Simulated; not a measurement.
# BN: single-point calculation

- system: BN (4 atoms in the cell)
- method: DFT, PBE, dispersion d3bj, plane waves, PAW, no spin polarisation

The structure derives from an entry of the Crystallography Open Database.

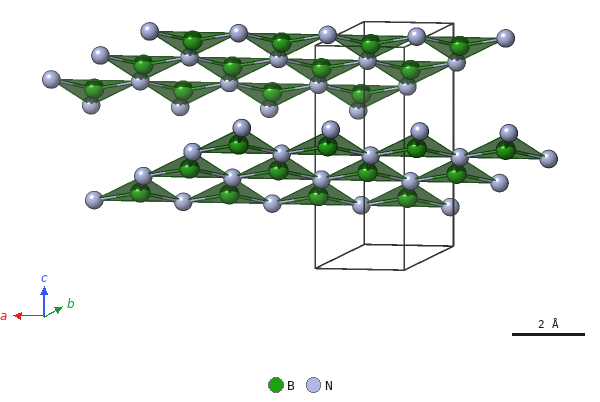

The structure (polyhedral view of the cell of the calculation, repeated 4 × 3 × 1, seen at an oblique angle; polyhedra are completed across the faces of the cell).

Results in brief

- outcome: converged
- space group (tolerance 0.01 Å): P6₃/mmc (194)
- electrons treated: 16
- free energy: −1085.3722 eV
- Fermi energy: 6.911 eV
- gap on the k-point mesh: 4.26 eV
- pressure: 0.00 GPa
- largest force (length of the vector): under 0.001 eV/Å
- hardware: 1 thread of Intel Xeon (Granite Rapids), 192 GiB of memory available, shared host
- peak memory: 0.29 GiB

Settings chosen away from the usual ones: kpoints.mp_grid.grid set to [8, 8, 3] (from [12, 12, 4]). These settings are looser than, or depart from, a standard set-up, so the numbers are not reference values for this system.

Input
```yaml
crystal:
  lattice:
    - [2.5064380638, 0.0, 0.0]
    - [-1.2532190319, 2.1706390363, 0.0]
    - [0.0, 0.0, 6.6168480153]
  atoms:
    - { symbol: B, position: [0.3333333333, 0.6666666667, 0.25] }
    - { symbol: B, position: [0.6666666667, 0.3333333333, 0.75] }
    - { symbol: "N", position: [0.3333333333, 0.6666666667, 0.75] }
    - { symbol: "N", position: [0.6666666667, 0.3333333333, 0.25] }
basis:
  ecutwfc: 420
kpoints:
  mp_grid: { grid: [8, 8, 3] }
hamiltonian:
  xc: pbe
  dispersion: d3bj
scf:
  occupations: { method: gaussian, width: 0.05 }
output:
  forces: true
  eigenvalues: true
  stress: true
```

Run as:
```bash
dft run input.yaml --threads 1 --pin off --max-ram 2560MiB --backend cpu --events-out ev --progress --plain --runs-dir out
```

Output
```
Engine: dft, x86_64-unknown-linux-gnu
Pseudopotentials: kind: paw
Pseudopotential: B, paw, valence charge 3, recommended cutoff 420 eV (normal), B.paw
Pseudopotential: N, paw, valence charge 5, recommended cutoff 420 eV (normal), N.paw
Functional definition: PBE
  parameter kappa = 0.804
  parameter beta = 0.06672455060314922
  exchange = pbe_x(kappa = kappa, mu = beta*pi^2/3)
  correlation = pbe_c(beta = beta)
Crystal: 4 atoms, lattice volume = 35.999 Å³
Basis set: ecut = 420 eV, 713 PW (Γ), exchange–correlation on 36×36×90 points (8 copies of the dense FFT grid, shifted against one another)
Bands: 12, of which v1, the nominal top of the filled ones, is band 8 counted from 1 (7 counted from 0)
Symmetry: 24 space group operations
Space group: P63/mmc (ITA 194), of the structure as read, at distance tolerance 3.3e-5 Å
k-points: 20 of 192
Non-local potential: B, projectors of the file, l = 0: 2, l = 1: 2, l = 2: 1
Non-local potential: N, projectors of the file, l = 0: 2, l = 1: 2, l = 2: 1
PAW form: soft (Blöchl's): semilocal exchange-correlation on the pseudo side does not see the compensation charge
PAW one-centre angular grid: B, 110 points (default); XC on 64 Gauss nodes
PAW one-centre angular grid: N, 110 points (default); XC on 64 Gauss nodes
Initial density: superposition of atomic densities (neutral atoms: chi_scale 0, normalization atom), corrected by the library's trained network
Initial wavefunctions: pseudopotential atomic-orbital guess
Functional: x = pbe(κ = 0.804, μ = 0.2195149727645171), c = pbe(β = 0.06672455060314922)
SCF iter   1: F=—  HF=-1085.370766 eV  |F-HF|=—  |Δ(HF+E_count)|=         —  Δρ=1.49e-3  dr2=1.98e-4  ethr=1.77e-3  ⟨swp⟩=6.6  Hψ=1464  notcnv=0
preconditioner: auto → none  [insulator: Δε(μ)=4.251 eV  Ē_g=15.816 eV  σ=0.050 eV  W_gap=1.00  n_scr=4 (ndim 8)  ℏωp=24.8 eV  f_vac=0.020  D(μ)=0.00/eV (n_scr^D=0)  ε∞_Penn≈3.4]
SCF iter   2: F=—  HF=-1085.371791 eV  |F-HF|=—  |Δ(HF+E_count)|=   1.02e-3  Δρ=7.41e-4  dr2=4.05e-5  ethr=1.24e-6  ⟨swp⟩=2.1  Hψ=555  notcnv=0
SCF iter   3: F=—  HF=-1085.372086 eV  |F-HF|=—  |Δ(HF+E_count)|=   2.95e-4  Δρ=3.39e-4  dr2=8.58e-6  ethr=2.53e-7  ⟨swp⟩=2.0  Hψ=380  notcnv=0
iter 4 did not close the SCF: its close was put off for the readings that it lacked (scf_convergence_deferred on its scf_iter line)
SCF iter   4: F=-1085.372162 eV  HF=-1085.372162 eV  |F-HF|=1.83e-7  |Δ(HF+E_count)|=   7.62e-5  Δρ=1.73e-5  dr2=4.27e-8  ethr=5.36e-8  ⟨swp⟩=2.1  Hψ=400  notcnv=0
iter 5 did not close the SCF: its close was put off for the readings that it lacked (scf_convergence_deferred on its scf_iter line)
SCF iter   5: F=-1085.372162 eV  HF=-1085.372162 eV  |F-HF|=5.86e-9  |Δ(HF+E_count)|=   2.01e-7  Δρ=4.06e-6  dr2=3.74e-9  ethr=2.67e-10  ⟨swp⟩=2.0  Hψ=396  notcnv=0
SCF iter   6: F=-1085.372162 eV  HF=-1085.372162 eV  |F-HF|=1.92e-10  |Δ(HF+E_count)|=   7.72e-9  Δρ=5.11e-7  dr2=4.74e-11  ethr=2.33e-11  ⟨swp⟩=1.4  Hψ=773  notcnv=0
SCF 1 converged in 6 iterations: F = -1085.372162 eV  dr2 = 4.74e-11
  greatest PAW one-centre occupation: 0.797 electrons in one spin orbital (limit 2), on the N atom at site 3 (counted from 0), in its partial waves of l = 0
SCF converged after 6 iterations
Free energy (F): -1085.372162 eV
Harris-Foulkes:  -1085.372162 eV  (|F-HF|=1.92e-10)
Internal energy: -1085.372162 eV  (E = F + TS)
E sigma→0 (E₀):  -1085.372162 eV
Fermi energy:    6.910781 eV
--- Per-component energies (eV) ---
  E_band       = -37.514225
  E_kinetic    = 366.653321
  E_local      = -688.981539  (includes V_loc(G=0)·N_el)
  E_nonlocal   = 115.601638
  E_hartree    = 221.823650
  E_xc         = -184.393886
  E_vxc        = -228.773916  (∫ρ·V_xc dr)
  E_paw        = -413.613741  (= ΣΔE_a)
  E_vpaw       = -45.661291  (= ΣTr[D̂ρ^β])
  E_aug_tail   = 0.000205  (compensation charges beyond the density's cutoff)
  E_ewald      = -501.895794
  E_disp       = -0.566016  (pairwise vdW)
  E_smearing   = -0.000000  (= −TS)
  E_closure    = 0.000000  (closes the sum)
  Σ components = -1085.372162   (vs F -1085.372162, Δ=0.00e0)
--- Forces (eV/Å), atoms counted from 1 ---
  atom   1  B      0.00000000     0.00000000    -0.00000000
  atom   2  B      0.00000000    -0.00000000     0.00000000
  atom   3  N     -0.00000000     0.00000000    -0.00000000
  atom   4  N     -0.00000000    -0.00000000     0.00000000
  max |Σ_I F_I| component: 1.85e-16 eV/Å
--- Stress (GPa, compression-positive) ---
        0.002978      -0.000000       0.000000
       -0.000000       0.002978      -0.000000
        0.000000      -0.000000      -0.008682
  P = ⅓ Tr σ = -0.0009 GPa (-0.009 kbar)
--- Band table (eV; the first three rows and the last of 20) ---
  k-point 0: bands = ["-13.0171", "-12.7145", "-1.4490", "0.7140", "3.4324", "3.4324", "3.4699", "3.4699", "10.0500", "15.1121", "16.3144", "16.3144"]
  k-point 1: bands = ["-12.9449", "-12.7938", "-0.9917", "0.0665", "3.4424", "3.4424", "3.4613", "3.4613", "11.2455", "13.6677", "16.3458", "16.3458"]
  k-point 2: bands = ["-12.7135", "-12.4214", "-1.0310", "1.0877", "2.2441", "2.2793", "2.8853", "2.9318", "10.5827", "14.8608", "15.9551", "16.3147"]
  k-point 19: bands = ["-9.3379", "-9.3162", "-3.4319", "-3.3785", "-1.7882", "-1.7550", "4.4091", "4.6953", "9.4153", "9.6780", "16.5197", "17.6581"]
```

Run time: the run behind this (4 atoms in its input) took 0.4 s of wall time on one thread of Intel Xeon 6975P-C (Granite Rapids). The machine was shared with other jobs. The program was a development build.
